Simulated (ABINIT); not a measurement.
**Quasiparticle gap of BeSe (F-43m) in ABINIT**

Wanted: ground state, empty states, screening and self-energy for BeSe (F-43m).

Calculated with ABINIT 10.8.3; PBE and many-body steps on it, plane waves.

The database entry behind the starting cell differs from later determinations by our own check (about 1.3 % short), so it need not match the best structure at ambient conditions.

### 1. The structure

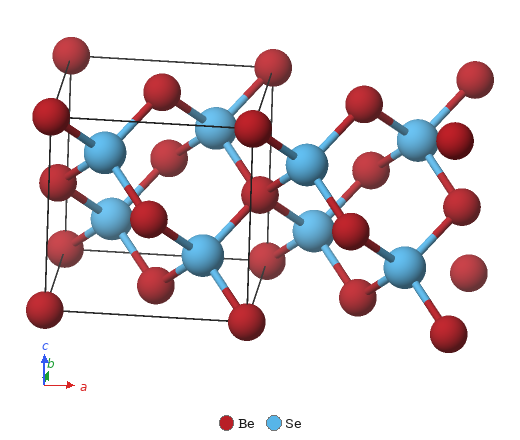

The cell as given, slightly off an axis (beryllium red, selenium blue). 2×1×1 cells are drawn. This picture shows the conventional cell, with its axes. Bonds to atoms that aren't drawn are left out. Some periodic images of atoms are drawn too.

Structure file:

```cif
data_structure
_symmetry_space_group_name_H-M 'F-43m'
_symmetry_Int_Tables_number 216
_cell_length_a 5.0700
_cell_length_b 5.0700
_cell_length_c 5.0700
_cell_angle_alpha 90.000
_cell_angle_beta 90.000
_cell_angle_gamma 90.000
_cell_volume 130.32
loop_
_atom_site_label
_atom_site_type_symbol
_atom_site_symmetry_multiplicity
_atom_site_Wyckoff_symbol
_atom_site_fract_x
_atom_site_fract_y
_atom_site_fract_z
_atom_site_occupancy
Be1 Be 4 a 0.00000 0.00000 0.00000 1
Se1 Se 4 d 0.25000 0.25000 0.75000 1
```

The cell and positions come from the Crystallography Open Database and are kept as given unless a step says otherwise.

### 2. Ground state

This step: ABINIT 10.8.3; DFT, PBE, plane waves, norm-conserving pseudopotentials.

The ground-state density comes first.

The input, run.abi:

```
acell 3*1.0 Angstrom
rprim 
  0.000000000000 2.535000000000 2.535000000000
  2.535000000000 -0.000000000000 2.535000000000
  2.535000000000 2.535000000000 -0.000000000000
ntypat 2
znucl 4 34
natom 2
typat 1 2
xred 
  0.000000000000 0.000000000000 0.000000000000
  0.250000000000 0.250000000000 0.250000000000
pp_dirpath "pseudos"
pseudos "Be.upf, Se.upf"
ecut 49
ngkpt 8 8 8
nshiftk 1
shiftk 0 0 0
kptopt 1
chksymbreak 0
nband 19
occopt 1
tolvrs 1e-10
nstep 60
prtwf 0
optforces 0
optstress 0
indata_prefix "in"
outdata_prefix "out"
tmpdata_prefix "tmp"
```

Launch:

```
OMP_NUM_THREADS=1 mpirun -n 4 abinit run.abi > log
```

Numbers of over 12 decimals in the logs are rounded to 6 here.

What it wrote:

```text
.Version 10.8.3 of ABINIT. v10.8.2 released Aug 2026.

 Symmetries : space group F-4 3 m (#216); Bravais cF (face-center cubic)
================================================================================
 Values of the parameters that define the memory need of the present run
     intxc =       0    ionmov =       0      iscf =       7    lmnmax =       6
     lnmax =       6     mgfft =      45  mpssoang =       3    mqgrid =    3001
     natom =       2  nloc_mem =       1    nspden =       1   nspinor =       1
    nsppol =       1      nsym =      24    n1xccc =    2501    ntypat =       2
    occopt =       1   xclevel =       2
-    mband =          19        mffmem =           1         mkmem =           8
       mpw =        3636          nfft =       91125          nkpt =          29
================================================================================
  Rough estimation (10% accuracy) of disk space for files :
================================================================================

--------------------------------------------------------------------------------
------------- Echo of variables that govern the present computation ------------
--------------------------------------------------------------------------------
 -outvars: echo values of preprocessed input variables --------
            acell      1.8897261259E+00  1.8897261259E+00  1.8897261259E+00 Bohr

      chksymbreak           0
             ecut      4.90000000E+01 Hartree
-          fftalg         312

              ixc     -101130
              kpt      0.00000000E+00  0.00000000E+00  0.00000000E+00
                       1.25000000E-01  0.00000000E+00  0.00000000E+00
                       2.50000000E-01  0.00000000E+00  0.00000000E+00
                       3.75000000E-01  0.00000000E+00  0.00000000E+00
                       5.00000000E-01  0.00000000E+00  0.00000000E+00
                       1.25000000E-01  1.25000000E-01  0.00000000E+00
                       2.50000000E-01  1.25000000E-01  0.00000000E+00
                       3.75000000E-01  1.25000000E-01  0.00000000E+00
                       5.00000000E-01  1.25000000E-01  0.00000000E+00
   [... 18 further rows ...]
                      -3.75000000E-01  5.00000000E-01  1.25000000E-01
                      -2.50000000E-01  5.00000000E-01  2.50000000E-01
         kptrlatt        8    0    0      0    8    0      0    0    8
          kptrlen      5.41978197E+01
P           mkmem           8
            natom           2
            nband          19
            ngfft          45      45      45
             nkpt          29
            nstep          60
             nsym          24
           ntypat           2
              occ      2.000000  2.000000  2.000000  2.000000  2.000000  2.000000
                       2.000000  2.000000  2.000000  2.000000  2.000000  2.000000
                       2.000000  2.000000  0.000000  0.000000  0.000000  0.000000
                       0.000000
        optforces           0
        optstress           0
            prtwf           0
            rprim      0.0000000000E+00  2.5350000000E+00  2.5350000000E+00
[...]
spgroup         216

           tolvrs      1.00000000E-10

             xred      0.0000000000E+00  0.0000000000E+00  0.0000000000E+00
[...]
znucl        4.00000   34.00000

================================================================================

 chkinp: Checking input parameters for consistency.

================================================================================
== DATASET  1 ==================================================================
-   mpi_nproc: 4, omp_nthreads: 1 (-1 if OMP is not activated)

--- !DatasetInfo
iteration_state: {dtset: 1, }
dimensions: {natom: 2, nkpt: 29, mband: 19, nsppol: 1, nspinor: 1, nspden: 1, mpw: 3636, }
cutoff_energies: {ecut:  49.0, pawecutdg:  -1.0, }
electrons: {nelect:   2.80000000E+01, charge:   0.00000000E+00, occopt:   1.00000000E+00, tsmear:   1.00000000E-02, }

 Real(R)+Recip(G) space primitive vectors, cartesian coordinates (Bohr,Bohr^-1):
 R(1)=  0.0000000  4.7904557  4.7904557  G(1)= -0.1043742  0.1043742  0.1043742
 R(2)=  4.7904557  0.0000000  4.7904557  G(2)=  0.1043742 -0.1043742  0.1043742
 R(3)=  4.7904557  4.7904557  0.0000000  G(3)=  0.1043742  0.1043742 -0.1043742
 Unit cell volume ucvol=  2.1986722E+02 bohr^3
 Angles (23,13,12)=  6.00000000E+01  6.00000000E+01  6.00000000E+01 degrees

 getcut: wavevector=  0.0000  0.0000  0.0000  ngfft=  45  45  45
         ecut(hartree)=     49.000   => boxcut(ratio)=   2.06109

--- Pseudopotential description ------------------------------------------------
- Be Generated using ONCVPSP code by D. R. Hamann
-  4.00000   4.00000  171031                  znucl, zion, pspdat
12 -101130 1 -1 1358                          pspcod,pspxc,lmax,lloc,mmax
     nproj     2     2     0
  pspatm : epsatm=    2.91734590
         --- l  ekb(1:nproj) -->
[...]
pspatm: atomic psp has been read  and splines computed

- Se Generated using ONCVPSP code by D. R. Hamann
- 34.00000  24.00000  171031                  znucl, zion, pspdat
12 -101130 2 -1 1214                          pspcod,pspxc,lmax,lloc,mmax
     nproj     2     2     2
  pspatm : epsatm=   25.39064422
         --- l  ekb(1:nproj) -->
[...]
pspatm: atomic psp has been read  and splines computed

   7.92623724E+02                                ecore*ucvol(ha*bohr**3)
--------------------------------------------------------------------------------

_setup2: Arith. and geom. avg. npw (full set) are    3602.064    3602.055

================================================================================

--- !BeginCycle
iteration_state: {dtset: 1, }
solver: {iscf: 7, nstep: 60, nline: 4, wfoptalg: 0, }
tolerances: {tolvrs: 1.00E-10, }

     iter   Etot(hartree)      deltaE(h)  residm     vres2
 ETOT  1  -351.77190060898    -3.518E+02 2.620E+00 2.941E+01
 ETOT  2  -352.45475215533    -6.829E-01 3.154E-02 1.363E+01
 ETOT  3  -352.45581730716    -1.065E-03 4.215E-02 8.773E-01
 ETOT  4  -352.45588522630    -6.792E-05 3.003E-03 1.939E-02
 ETOT  5  -352.45588716576    -1.939E-06 5.572E-04 1.433E-03
 ETOT  6  -352.45588731679    -1.510E-07 9.322E-04 1.926E-04
 ETOT  7  -352.45588733387    -1.708E-08 3.119E-05 7.441E-06
 ETOT  8  -352.45588733418    -3.184E-10 4.720E-05 5.913E-08
 ETOT  9  -352.45588733414     4.047E-11 3.978E-06 1.915E-10
 ETOT 10  -352.45588733414     4.775E-12 3.781E-06 4.483E-12

 At SCF step   10       vres2   =  4.48E-12 < tolvrs=  1.00E-10 =>converged.

--- !ResultsGS
iteration_state: {dtset: 1, }
comment   : Summary of ground state results
lattice_vectors:
- [  0.0000000,   4.7904557,   4.7904557, ]
- [  4.7904557,  -0.0000000,   4.7904557, ]
- [  4.7904557,   4.7904557,  -0.0000000, ]
lattice_lengths: [   6.77473,    6.77473,    6.77473, ]
lattice_angles: [ 60.000,  60.000,  60.000, ] # degrees, (23, 13, 12)
lattice_volume:   2.1986722E+02
convergence: {deltae:  4.775E-12, res2:  4.483E-12, residm:  3.781E-06, diffor:  0.000E+00, }
etotal    :  -3.52455887E+02
entropy   :   0.00000000E+00
fermie    :   1.89790472E-01
cartesian_stress_tensor: null
pressure_GPa: null
xred      :
- [  0.0000E+00,   0.0000E+00,   0.0000E+00, Be]
- [  2.5000E-01,   2.5000E-01,   2.5000E-01, Se]
cartesian_forces: null
force_length_stats: {min: null, max: null, mean: null, }

 Integrated electronic density in atomic spheres:
 ------------------------------------------------
 Atom  Sphere_radius  Integrated_density
    1        2.00000          3.15095772
    2        2.00000         21.35616157
================================================================================

 ----iterations are completed or convergence reached----

 Mean square residual over all n,k,spin=   29.795E-09; max=  37.807E-07
 reduced coordinates (array xred) for    2 atoms
       0.000000000000      0.000000000000      0.000000000000
       0.250000000000      0.250000000000      0.250000000000
 rms dE/dt=  0.0000E+00; max dE/dt=  0.0000E+00; dE/dt below (all hartree)
    1       0.000000000000      0.000000000000      0.000000000000
    2       0.000000000000      0.000000000000      0.000000000000

 cartesian coordinates (angstrom) at end:
    1      0.000000     0.000000     0.000000
    2      1.267500     1.267500     1.267500
 length scales=  1.889726125908  1.889726125908  1.889726125908 bohr
              =  1.000000000000  1.000000000000  1.000000000000 angstroms
 prteigrs : about to open file out_EIG
 Fermi (or HOMO) energy (hartree) =   0.18979   Average Vxc (hartree)=  -0.37668
 Eigenvalues (hartree) for nkpt=  29  k points:
 kpt#   1, nband= 19, wtk=  0.00195, kpt=  0.0000  0.0000  0.0000 (reduced coord)
  -7.42179   -5.19777   -5.19777   -5.19777   -3.46922   -1.52982   -1.52982   -1.52982
  -1.52957   -1.52957   -0.32801    0.18979    0.18979    0.18979    0.36244    0.37427
   0.37427    0.37427    0.64166
 prteigrs : prtvol=0 or 1, do not print more k-points.

--- !EnergyTerms
iteration_state     : {dtset: 1, }
comment             : Components of total free energy in Hartree
kinetic             :  1.55883244880072E+02
hartree             :  1.43671777734922E+02
xc                  : -3.14179296636453E+01
Ewald energy        : -1.49683569595057E+02
psp_core            :  3.60501086669555E+00
local_psp           : -3.78351851853736E+02
non_local_psp       : -9.61625697033906E+01
total_energy        : -3.52455887334139E+02
total_energy_eV     : -9.59081328491923E+03
band_energy         : -6.83436811962200E+01

== END DATASET(S) ==============================================================
================================================================================

 -outvars: echo values of variables after computation  --------
           etotal     -3.5245588733E+02
            nband          19
             nkpt          29
          spgroup         216
 [... the other variables as echoed above ...]

 Calculation completed.
```

Wall time 29 s (4 MPI ranks of Intel Xeon Platinum 8259CL at 2.50GHz (Skylake/Cascade Lake), shared host); peak memory 0.37 GiB.

This step gave:

```yaml
total_energy: -9590.8133 eV
gap: 2.536 eV
k_of_the_valence_top: 0, 0, 0
k_of_the_conduction_bottom: 0.5, 0.5, 0
least_direct_gap: 4.698 eV
```

The gap is indirect, with the least direct gap 2.16 eV higher.

(Part 1 of 3 ends here.)

[Paths, hosts, dates, memory and timing lines, banners, echoed tables and standing remarks are left out of the program output.]

[Logs are printed without paths, hosts, clocks, repeated set-up lines and the standing remarks that a program may print on its own settings, such as how far it seeks lower states.]

[Runs of the session that timed out or met a known fault of the program may be left out.]

[Hosts, paths, dates, database ids (printed as entryN), source tags and the programs' standing remarks are cut or masked in the printed files.]

[G0W0 gaps are taken among the corrected bands and points alone; a level outside them can change the order at an edge.]

[Where the unnamed code stands beside ABINIT at settings called matched, ABINIT's density can come from a denser mesh and the files from another edition; pairs whose starting gaps differed by over 0.03 eV were left out, so agreement reads better than it is.]
